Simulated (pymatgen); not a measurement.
# CuSb₂O₆: X-ray and neutron lines compared

CuSb₂O₆ in the tetragonal space group P4₂/mnm, a = 4.619 Å and c = 9.409 Å (computed by DFT). Both patterns were computed from this one structure by kinematic theory, for Cu Kα radiation (1.5418 Å) and neutrons of 1.909 Å (nuclear scattering alone). The axis d doesn’t depend on the wavelength, so lines of the same planes stand at the same place.

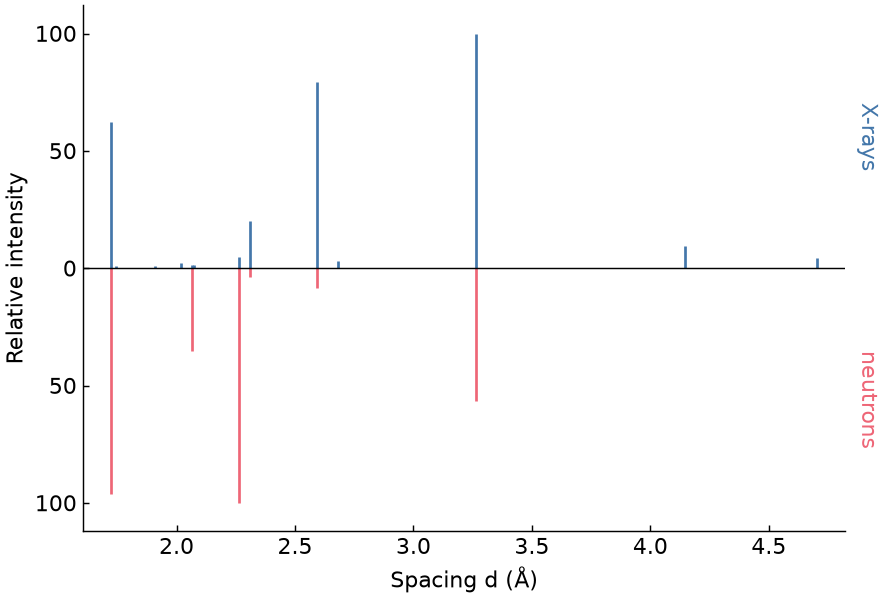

In the range that both cover, (110) (d = 3.266 Å) is the strongest line with X-rays and (113) (d = 2.262 Å) with neutrons. (113) goes from 5 % with X-rays to 100 % with neutrons. (103) goes from 80 % with X-rays to 8 % with neutrons. X-rays scatter from electrons, so Sb with 51 of them outweighs O with 8, and the atoms' scattering falls off towards small d. Neutrons scatter from nuclei, without such a fall-off, and with scattering lengths that have nothing to do with the number of electrons: 5.6 fm for Sb, 7.7 fm for Cu and 5.8 fm for O. The X-ray pattern was computed with B factors of 0.4 to 0.7 Å², the neutron pattern with B factors of 0.9 to 1.3 Å². Both patterns are scaled to their strongest line in the range shown; lines under about 2 % are missing. The structure is taken as given: this run doesn't tell whether it is the form that the compound takes at room conditions.

Wall times of the underlying runs (pymatgen, CuSb2O6), all on 1 thread of Arm Neoverse V1, shared host:

| run | wall time |
| --- | --- |
| X-ray powder pattern | 1.6 s |
| neutron powder pattern | 1.6 s |
